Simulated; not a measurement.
VPt$_{3}$: single-point calculation

- system: VPt$_{3}$ (I4/mmm, 4 atoms in the cell)
- method: DFT PBEsol, scalar-relativistic, plane waves, PAW, spin-polarised

The structure derives from an entry of the Crystallography Open Database. Figures and captions count atoms from 1; the log counts them from 0 in places.

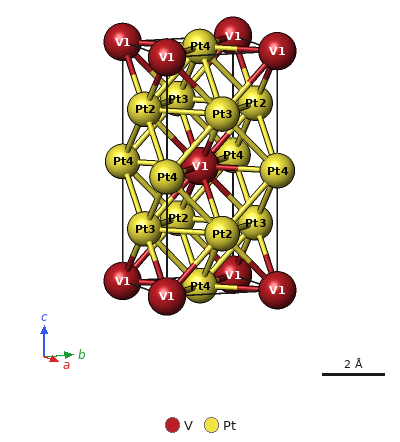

The input geometry (ball-and-stick view of the cell 2 times as large as that of the calculation, set on its symmetry axes, seen slightly off an axis; atoms are numbered from 1 in the order of the input). An atom can appear more than once, as a periodic image. Near neighbours in the periodic cell (some may lie outside the picture): V has 12 Pt at 2.71 to 2.74 Å; Pt has 8 Pt at 2.71 to 2.74 Å and 4 V at 2.71 to 2.74 Å.

**Input**
```yaml
crystal:
  lattice:
    - [-1.9195, 1.9195, 3.898]
    - [1.9195, -1.9195, 3.898]
    - [1.9195, 1.9195, -3.898]
  atoms:
    - { symbol: V, position: [0.0, 0.0, 0.0], spin: 2.0 }
    - { symbol: Pt, position: [0.75, 0.25, 0.5] }
    - { symbol: Pt, position: [0.25, 0.75, 0.5] }
    - { symbol: Pt, position: [0.5, 0.5, 0.0] }
basis:
  ecutwfc: 420
kpoints:
  mp_grid: { grid: [6, 6, 6] }
hamiltonian:
  xc: pbesol
scf:
  occupations: { method: gaussian, width: 0.1 }
  lower_state_search: "off"
output:
  forces: true
  stress: true
  eigenvalues: true
  populations: true
magnetization:
  spin_polarized: true
```

Launch command:
```bash
dft run input.yaml --threads 1 --pin off --max-ram 2560MiB --backend cpu --events-out ev --progress --plain --runs-dir out
```

**Log**
```
Engine: dft, aarch64-unknown-linux-gnu
Pseudopotentials: kind: paw
Pseudopotential: V, paw, valence charge 13, recommended cutoff 420 eV (normal), V.paw
Pseudopotential: Pt, paw, valence charge 18, recommended cutoff 420 eV (normal), Pt.paw
Functional definition: PBEsol
  exchange = pbesol_x
  correlation = pbesol_c
Crystal: 4 atoms, lattice volume = 57.448 Å³
Basis set: ecut = 420 eV, 1113 PW (Γ), exchange–correlation on 64×64×64 points (8 copies of the dense FFT grid, shifted against one another)
Bands: 42, of which v1, the nominal top of the filled ones, is band 34 counted from 1 (33 counted from 0)
Symmetry: 16 space group operations
Space group: I4/mmm (ITA 139), of the structure as read, at distance tolerance 3.9e-5 Å
Magnetic group: BNS 139.531 (UNI 1191), of the structure as read, at distance tolerance 3.9e-5 Å
k-points: 30 of 216
Non-local potential: V, projectors of the file, l = 0: 3, l = 1: 2, l = 2: 3, l = 3: 1
Non-local potential: Pt, projectors of the file, l = 0: 3, l = 1: 2, l = 2: 2, l = 3: 1
PAW form: soft (Blöchl's): semilocal exchange-correlation on the pseudo side does not see the compensation charge
PAW frozen core: V, regenerated for the run's functional, and the local potential with it (the file was generated under x = pbe(κ = 0.804, μ = 0.2195149727645171), c = pbe(β = 0.06672455060314922))
PAW frozen core: Pt, regenerated for the run's functional, and the local potential with it (the file was generated under x = pbe(κ = 0.804, μ = 0.2195149727645171), c = pbe(β = 0.06672455060314922))
PAW one-centre angular grid: V, 590 points (default); XC on 64 Gauss nodes
PAW one-centre angular grid: Pt, 590 points (default); XC on 64 Gauss nodes
Initial density: superposition of atomic densities (chi_scale 0.1, normalization cell, long waves kept (reshape's long-wave potential 0.00 eV rms))
Starting moments: Σ|m| = 2 μB on 1 of 4 sites
Initial wavefunctions: pseudopotential atomic-orbital guess
Functional: x = pbesol(κ = 0.804, μ = 0.12345679012345678), c = pbesol(β = 0.046)
SCF iter   1: F=—  HF=-40049.094869 eV  |F-HF|=—  |Δ(HF+E_count)|=         —  Δρ=2.20e-1 (↑1.71e-1 ↓2.20e-1)  dr2=1.48e2  dr2_m=4.66e-1  M=1.243 μB ∫|m|=1.379 μB  β_m=0.30  ethr=3.10e-3  ⟨swp⟩=5.3  Hψ=7891  notcnv=0  defer=3
preconditioner: auto → Kerker (q_TF=auto, 2.799 Å⁻¹)  [metal: Δε(μ)=0.015 eV  Ē_g=7.082 eV  σ=0.100 eV  W_gap=0.08  n_scr=14 (ndim 8)  ℏωp=29.0 eV  f_vac=0.000  D(μ)=6.05/eV (n_scr^D=76)]
spin=Collinear: Kerker preconditioning applied to the charge; magnetization (m = ρ↑ − ρ↓) channel mixes plain (no charge-response kernel on spin).
SCF iter   2: F=—  HF=-40042.643401 eV  |F-HF|=—  |Δ(HF+E_count)|=    6.45e0  Δρ=1.60e-1 (↑1.60e-1 ↓4.54e-2)  dr2=2.57e1  dr2_m=1.96e0  M=0.122 μB ∫|m|=0.461 μB  β_m=0.30  ethr=3.10e-3  ⟨swp⟩=3.8  Hψ=5663  notcnv=0  defer=132
SCF iter   3: F=—  HF=-40039.577164 eV  |F-HF|=—  |Δ(HF+E_count)|=    3.07e0  Δρ=8.26e-2 (↑8.26e-2 ↓2.35e-2)  dr2=5.42e0  dr2_m=5.98e-1  M=0.351 μB ∫|m|=0.710 μB  β_m=0.30  ethr=3.10e-3  ⟨swp⟩=2.7  Hψ=4725  notcnv=0  defer=145
SCF iter   4: F=—  HF=-40044.987434 eV  |F-HF|=—  |Δ(HF+E_count)|=    5.41e0  Δρ=2.04e-1 (↑2.00e-1 ↓2.04e-1)  dr2=1.33e2  dr2_m=6.44e-3  M=0.856 μB ∫|m|=0.980 μB  β_m=1.00  ethr=3.10e-3  ⟨swp⟩=3.7  Hψ=5880  notcnv=0  defer=146
SCF iter   5: F=—  HF=-40038.973844 eV  |F-HF|=—  |Δ(HF+E_count)|=    6.01e0  Δρ=5.12e-2 (↑5.12e-2 ↓2.67e-2)  dr2=4.49e0  dr2_m=1.19e-1  M=0.284 μB ∫|m|=0.545 μB  β_m=0.30  ethr=3.10e-3  ⟨swp⟩=3.0  Hψ=5554  notcnv=0  defer=126
SCF iter   6: F=—  HF=-40038.650865 eV  |F-HF|=—  |Δ(HF+E_count)|=   3.23e-1  Δρ=1.52e-2 (↑1.52e-2 ↓6.82e-3)  dr2=2.79e-1  dr2_m=1.99e-2  M=0.438 μB ∫|m|=0.655 μB  β_m=1.00  ethr=3.10e-3  ⟨swp⟩=2.0  Hψ=3317  notcnv=0  defer=143
SCF iter   7: F=—  HF=-40038.704117 eV  |F-HF|=—  |Δ(HF+E_count)|=   5.33e-2  Δρ=2.04e-2 (↑2.04e-2 ↓1.44e-2)  dr2=9.85e-1  dr2_m=5.72e-3  M=0.369 μB ∫|m|=0.598 μB  β_m=0.30  ethr=4.16e-4  ⟨swp⟩=2.0  Hψ=2815  notcnv=0  defer=143
SCF iter   8: F=—  HF=-40038.640083 eV  |F-HF|=—  |Δ(HF+E_count)|=   6.40e-2  Δρ=2.54e-3 (↑1.81e-3 ↓2.54e-3)  dr2=7.30e-3  dr2_m=1.02e-3  M=0.464 μB ∫|m|=0.671 μB  β_m=1.00  ethr=4.16e-4  ⟨swp⟩=2.0  Hψ=2843  notcnv=0  defer=143
SCF iter   9: F=—  HF=-40038.644730 eV  |F-HF|=—  |Δ(HF+E_count)|=   4.65e-3  Δρ=3.61e-3 (↑3.61e-3 ↓2.62e-3)  dr2=2.82e-2  dr2_m=1.62e-4  M=0.457 μB ∫|m|=0.661 μB  β_m=0.30  ethr=1.09e-5  ⟨swp⟩=2.1  Hψ=3509  notcnv=0  defer=141
SCF iter  10: F=—  HF=-40038.648824 eV  |F-HF|=—  |Δ(HF+E_count)|=   4.09e-3  Δρ=7.14e-3 (↑7.14e-3 ↓3.76e-3)  dr2=1.01e-1  dr2_m=2.11e-3  M=0.517 μB ∫|m|=0.709 μB  β_m=1.00  ethr=1.09e-5  ⟨swp⟩=2.0  Hψ=4570  notcnv=0  defer=141
SCF iter  11: F=—  HF=-40038.644440 eV  |F-HF|=—  |Δ(HF+E_count)|=   4.38e-3  Δρ=1.63e-3 (↑8.63e-4 ↓1.63e-3)  dr2=4.04e-3  dr2_m=1.05e-4  M=0.503 μB ∫|m|=0.699 μB  β_m=0.30  ethr=1.09e-5  ⟨swp⟩=1.9  Hψ=3113  notcnv=0  defer=141
SCF iter  12: F=—  HF=-40038.644481 eV  |F-HF|=—  |Δ(HF+E_count)|=   4.11e-5  Δρ=1.08e-3 (↑4.53e-4 ↓1.08e-3)  dr2=4.04e-4  dr2_m=2.95e-4  M=0.494 μB ∫|m|=0.687 μB  β_m=0.30  ethr=6.03e-6  ⟨swp⟩=1.8  Hψ=2973  notcnv=0  defer=137
Mixer restart at iter 12: flushing history
spin-set hold released at iteration 12 (site moments contracting): the magnetisation degrees of freedom join the quasi-Newton model from the next iteration; the mixer history was flushed
SCF iter  13: F=—  HF=-40038.644701 eV  |F-HF|=—  |Δ(HF+E_count)|=   2.20e-4  Δρ=1.52e-3 (↑1.52e-3 ↓5.83e-4)  dr2=1.03e-3  dr2_m=5.39e-4  M=0.483 μB ∫|m|=0.673 μB  β_m=0.30  ethr=6.03e-7  ⟨swp⟩=1.7  Hψ=2999  notcnv=0  defer=137
SCF iter  14: F=—  HF=-40038.644841 eV  |F-HF|=—  |Δ(HF+E_count)|=   1.41e-4  Δρ=1.00e-3 (↑4.33e-4 ↓1.00e-3)  dr2=3.43e-4  dr2_m=2.62e-4  M=0.485 μB ∫|m|=0.672 μB  β_m=0.07  ethr=6.03e-7  ⟨swp⟩=1.9  Hψ=2926  notcnv=0  defer=137
SCF iter  15: F=—  HF=-40038.644947 eV  |F-HF|=—  |Δ(HF+E_count)|=   1.05e-4  Δρ=8.05e-4 (↑6.71e-4 ↓8.05e-4)  dr2=2.22e-5  dr2_m=2.85e-4  M=0.478 μB ∫|m|=0.662 μB  β_m=0.14  ethr=5.12e-7  ⟨swp⟩=1.1  Hψ=2402  notcnv=0  defer=137
SCF iter  16: F=—  HF=-40038.645121 eV  |F-HF|=—  |Δ(HF+E_count)|=   1.74e-4  Δρ=6.15e-4 (↑5.08e-4 ↓6.15e-4)  dr2=1.40e-5  dr2_m=1.65e-4  M=0.466 μB ∫|m|=0.640 μB  β_m=0.17  ethr=3.32e-8  ⟨swp⟩=2.0  Hψ=4016  notcnv=0  defer=137
SCF iter  17: F=—  HF=-40038.645328 eV  |F-HF|=—  |Δ(HF+E_count)|=   2.07e-4  Δρ=4.02e-4 (↑3.74e-4 ↓4.02e-4)  dr2=1.75e-5  dr2_m=7.53e-5  M=0.447 μB ∫|m|=0.607 μB  β_m=0.69  ethr=2.08e-8  ⟨swp⟩=2.3  Hψ=4254  notcnv=0  defer=137
SCF iter  18: F=—  HF=-40038.645454 eV  |F-HF|=—  |Δ(HF+E_count)|=   1.26e-4  Δρ=2.22e-4 (↑2.22e-4 ↓1.63e-4)  dr2=1.50e-5  dr2_m=1.68e-5  M=0.424 μB ∫|m|=0.568 μB  β_m=0.80  ethr=2.08e-8  ⟨swp⟩=2.3  Hψ=4306  notcnv=0  defer=137
SCF iter  19: F=—  HF=-40038.645495 eV  |F-HF|=—  |Δ(HF+E_count)|=   4.07e-5  Δρ=1.88e-4 (↑1.88e-4 ↓7.04e-5)  dr2=2.26e-5  dr2_m=6.70e-6  M=0.411 μB ∫|m|=0.547 μB  β_m=0.90  ethr=2.08e-8  ⟨swp⟩=2.0  Hψ=4263  notcnv=0  defer=137
SCF iter  20: F=—  HF=-40038.645511 eV  |F-HF|=—  |Δ(HF+E_count)|=   1.67e-5  Δρ=7.43e-5 (↑7.43e-5 ↓3.83e-5)  dr2=6.84e-6  dr2_m=8.14e-7  M=0.398 μB ∫|m|=0.527 μB  β_m=0.95  ethr=2.08e-8  ⟨swp⟩=2.0  Hψ=4217  notcnv=0  defer=137
SCF iter  21: F=—  HF=-40038.645513 eV  |F-HF|=—  |Δ(HF+E_count)|=   1.08e-6  Δρ=2.33e-5 (↑2.33e-5 ↓1.40e-5)  dr2=8.69e-7  dr2_m=5.42e-8  M=0.395 μB ∫|m|=0.523 μB  β_m=0.98  ethr=1.02e-8  ⟨swp⟩=2.0  Hψ=3233  notcnv=0  defer=137
SCF iter  22: F=—  HF=-40038.645513 eV  |F-HF|=—  |Δ(HF+E_count)|=   3.45e-8  Δρ=1.51e-5 (↑1.51e-5 ↓4.04e-6)  dr2=2.55e-7  dr2_m=2.46e-8  M=0.394 μB ∫|m|=0.522 μB  β_m=0.99  ethr=1.30e-9  ⟨swp⟩=1.8  Hψ=2638  notcnv=0  defer=137
SCF iter  23: F=—  HF=-40038.645513 eV  |F-HF|=—  |Δ(HF+E_count)|=   2.48e-8  Δρ=1.01e-5 (↑1.01e-5 ↓5.60e-6)  dr2=1.92e-7  dr2_m=4.61e-9  M=0.394 μB ∫|m|=0.523 μB  β_m=0.84  ethr=1.49e-10  ⟨swp⟩=8.8  Hψ=8615  notcnv=0
iter 24 did not close the SCF: its close was put off for a magnetic moment that had not settled (scf_convergence_deferred on its scf_iter line)
SCF iter  24: F=-40038.645513 eV  HF=-40038.645513 eV  |F-HF|=4.72e-8  |Δ(HF+E_count)|=   6.50e-9  Δρ=4.91e-6 (↑4.91e-6 ↓3.01e-6)  dr2=5.06e-8  dr2_m=8.55e-10  M=0.394 μB ∫|m|=0.522 μB  β_m=0.92  ethr=1.49e-10  ⟨swp⟩=2.0  Hψ=7111  notcnv=0
SCF iter  25: F=-40038.645513 eV  HF=-40038.645513 eV  |F-HF|=3.05e-9  |Δ(HF+E_count)|=   2.36e-9  Δρ=1.12e-6 (↑1.12e-6 ↓8.43e-7)  dr2=3.22e-9  dr2_m=2.53e-11  M=0.394 μB ∫|m|=0.522 μB  ethr=7.55e-11  ⟨swp⟩=1.2  Hψ=5154  notcnv=0
SCF 1 converged in 25 iterations: F = -40038.645513 eV  dr2 = 3.22e-9
  greatest PAW one-centre occupation: 1.000 electrons in one spin orbital (limit 2), on the Pt atom at site 2 (counted from 0), in its partial waves of l = 0
```

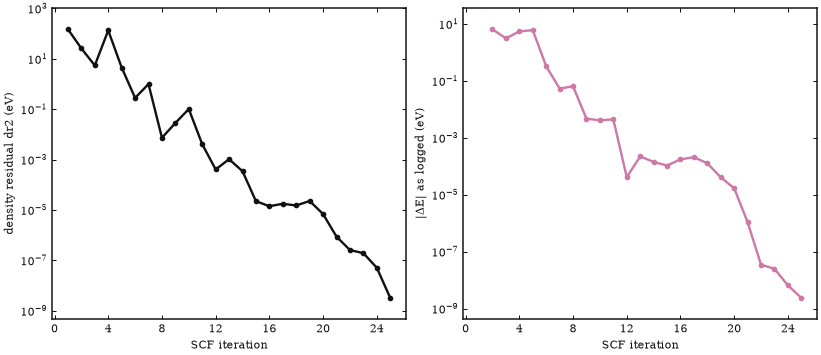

Convergence of the self-consistent field: density residual dr2 and size of the energy change against the SCF iteration. The residual falls unevenly and jumps up by a factor of two or more 5 times on the way down.

```
SCF converged after 25 iterations
Magnetization: 0.3942 μB (33.6971 up, 33.3029 down)
Absolute magnetization: 0.5235 μB (∫|ρ↑−ρ↓|, with the PAW one-centre terms)
Spin contamination: 0.0370 ħ² per cell (⟨S²⟩ above its minimum at these occupations)
Per-site moments (μB) at R_I (Å): [(0.4028125029130411, 1.119765459852252), (-0.017886096004879656, 1.1197654598522517), (-0.01788609600487954, 1.1197654598522517), (-0.011171234471974543, 1.119765459852252)]
Free energy (F): -40038.645513 eV
Harris-Foulkes:  -40038.645513 eV  (|F-HF|=3.05e-9)
Internal energy: -40038.623705 eV  (E = F + TS)
E sigma→0 (E₀):  -40038.634609 eV
Entropy (-TS):   -0.021807 eV (-5.452 meV/atom)
Fermi energy:    22.602142 eV
--- Per-component energies (eV) ---
  E_band       = -526.756089
  E_kinetic    = 2252.381617
  E_local      = -5253.412138  (includes V_loc(G=0)·N_el)
  E_nonlocal   = 560.582787
  E_hartree    = 2029.173004
  E_xc         = -913.427388
  E_vxc        = -1075.933915  (∫ρ·V_xc dr)
  E_paw        = -29033.928336  (= ΣΔE_a)
  E_vpaw       = -1068.720992  (= ΣTr[D̂ρ^β])
  E_aug_tail   = 0.000771  (compensation charges beyond the density's cutoff)
  E_ewald      = -9681.004645
  E_core_change = 1.010623  (= ΣΔE_core)
  E_smearing   = -0.021807  (= −TS)
  E_closure    = 0.000000  (closes the sum)
  Σ components = -40038.645513   (vs F -40038.645513, Δ=0.00e0)
--- Forces (eV/Å), atoms counted from 1 ---
  atom   1  V      0.00000000     0.00000000     0.00000000
  atom   2  Pt    -0.00000000     0.00000000    -0.00000000
  atom   3  Pt     0.00000000     0.00000000     0.00000000
  atom   4  Pt     0.00000000     0.00000000     0.00000000
  max |Σ_I F_I| component: 1.39e-17 eV/Å
--- Stress (GPa, compression-positive) ---
        0.858478       0.000000      -0.000000
        0.000000       0.858478       0.000000
       -0.000000       0.000000       0.611289
  P = ⅓ Tr σ = 0.7761 GPa (7.761 kbar)
--- Band table (eV; the first three rows and the last of 60) ---
  k-point 0 ↑: bands = ["-76.2639", "-76.2321", "-76.0199", "-42.2652", "-30.5795", "-30.5795", "-30.5406", "-30.3812", "-30.3437", "-30.3437", "-30.1912", "-30.1912", "-30.0872", "-16.2061", "-16.1807", "-16.1807", "12.4597", "15.5463", "15.9668", "16.3725", "17.5128", "17.7034", "17.7034", "18.1763", "18.1763", "19.1732", "19.9885", "19.9885", "20.3474", "20.6777", "21.4330", "22.5677", "23.1356", "23.5350", "23.8724", "23.8724", "24.2587", "24.3359", "30.3066", "30.5015", "30.6531", "30.6531"]
  k-point 1 ↑: bands = ["-76.2598", "-76.2359", "-76.0202", "-42.2652", "-30.6101", "-30.5030", "-30.5019", "-30.4282", "-30.3996", "-30.3133", "-30.2157", "-30.1764", "-30.0960", "-16.2064", "-16.1874", "-16.1817", "13.1935", "15.9809", "16.4858", "16.8705", "17.1031", "17.5441", "17.7945", "18.2080", "18.3080", "19.4664", "19.6295", "19.7552", "20.2400", "20.6886", "20.9897", "21.7474", "22.4884", "22.5939", "22.9706", "23.6888", "23.6933", "27.4029", "28.4134", "28.6794", "28.8300", "29.1384"]
  k-point 2 ↑: bands = ["-76.2514", "-76.2434", "-76.0210", "-42.2650", "-30.6484", "-30.5386", "-30.4846", "-30.4410", "-30.3479", "-30.2826", "-30.2374", "-30.1546", "-30.1199", "-16.2070", "-16.1920", "-16.1837", "14.9326", "16.0723", "16.0772", "16.8179", "17.6796", "17.7413", "18.1005", "18.4936", "18.9258", "19.1150", "19.5043", "19.8196", "20.1989", "20.2342", "20.2726", "21.3355", "22.1591", "22.3122", "22.9969", "23.3278", "23.6320", "25.5871", "25.6457", "27.4161", "28.3700", "29.9827"]
  k-point 29 ↓: bands = ["-76.2714", "-76.2412", "-76.0284", "-41.8540", "-30.6237", "-30.6237", "-30.4503", "-30.3866", "-30.3076", "-30.3076", "-30.2126", "-30.2126", "-30.2042", "-15.8581", "-15.7463", "-15.7463", "14.6287", "15.2444", "15.8784", "15.9507", "16.0723", "16.0723", "16.6281", "18.2631", "19.2388", "20.2922", "20.2922", "20.4625", "21.5828", "21.5828", "21.6411", "22.3666", "23.1242", "23.8957", "24.0253", "24.1042", "24.1042", "24.5930", "24.5930", "24.6674", "31.7222", "33.7263"]
--- Löwdin populations: 4 sites ---
  site symbol       q [e]    m [muB]
     0      V     12.6458     0.4597
     1     Pt     17.8579    -0.0226
     2     Pt     17.8579    -0.0226
     3     Pt     17.9628    -0.0219
  spilling = 0.010085 (of n_electrons = 67.000000)
```

**File populations.tsv**
```
# site	symbol	l	j	q_up	q_dn
# orbitals = lowdin
# n_electrons = 67.000000
# spilling = 0.010085
0	V	0_3S	-	0.995881	0.995936
0	V	0_4S	-	0.404919	0.402561
0	V	1_3P	-	2.998667	2.998639
0	V	2_3D	-	2.153268	1.695897
1	Pt	0_5S	-	0.989001	0.988968
1	Pt	0_6S	-	0.499239	0.502267
1	Pt	1_5P	-	2.998130	2.998064
1	Pt	2_5D	-	4.431250	4.450965
2	Pt	0_5S	-	0.989001	0.988968
2	Pt	0_6S	-	0.499239	0.502267
2	Pt	1_5P	-	2.998130	2.998064
2	Pt	2_5D	-	4.431250	4.450965
3	Pt	0_5S	-	0.989230	0.989203
3	Pt	0_6S	-	0.523386	0.528692
3	Pt	1_5P	-	2.997770	2.997401
3	Pt	2_5D	-	4.460035	4.477060
```

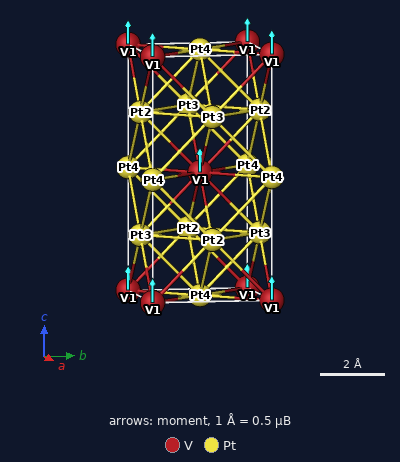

Magnetic moments of the sites as teal arrows (ball-and-stick view of the cell 2 times as large as that of the calculation, set on its symmetry axes, seen slightly off an axis; atoms are numbered from 1 in the order of the input); small moments hardly show. The run is collinear, so the axis drawn is arbitrary. Site moments: V1 (0.40 μB). They are counted near the atoms and needn't add up to the moment of the cell.

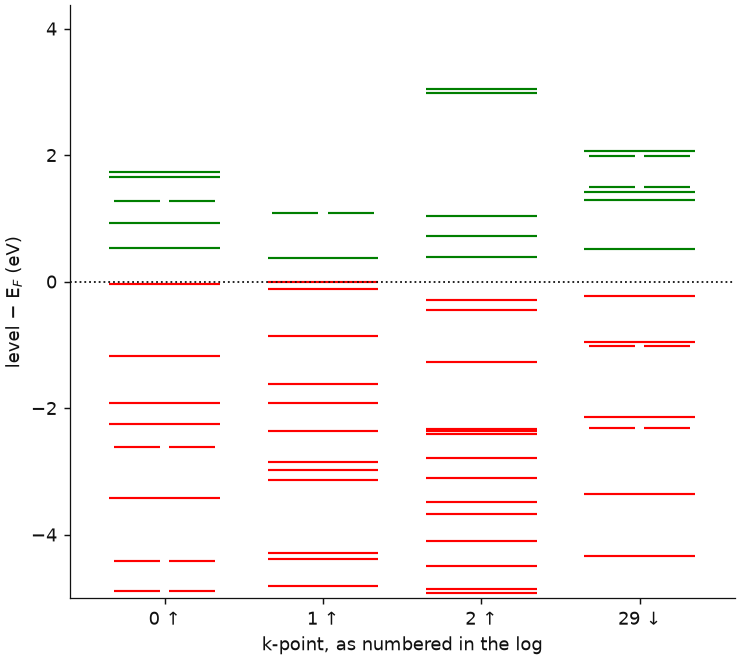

Kohn–Sham levels near the Fermi level (dotted) at the few k-points that the log prints; levels within 0.02 eV of each other stand side by side. The system is metallic on the full mesh.

**Summary**

| quantity | value |
| --- | --- |
| outcome | converged |
| space group (tolerance 0.01 Å) | I4/mmm (139) |
| electrons treated | 67 |
| free energy | −40038.6455 eV |
| Fermi energy | 22.602 eV |
| gap on the k-point mesh | none (metallic) |
| net moment of the cell | 0.39 μB |
| integrated absolute moment | 0.52 μB |
| pressure | 0.78 GPa |
| largest force (length of the vector) | under 0.001 eV/Å |
| hardware | 1 thread of Arm Neoverse N1, 24 GiB of memory available, shared host |
| wall time | 36 s |
| peak memory | 0.41 GiB |

**Notes**

Spin–orbit coupling is left out, which matters for Pt.
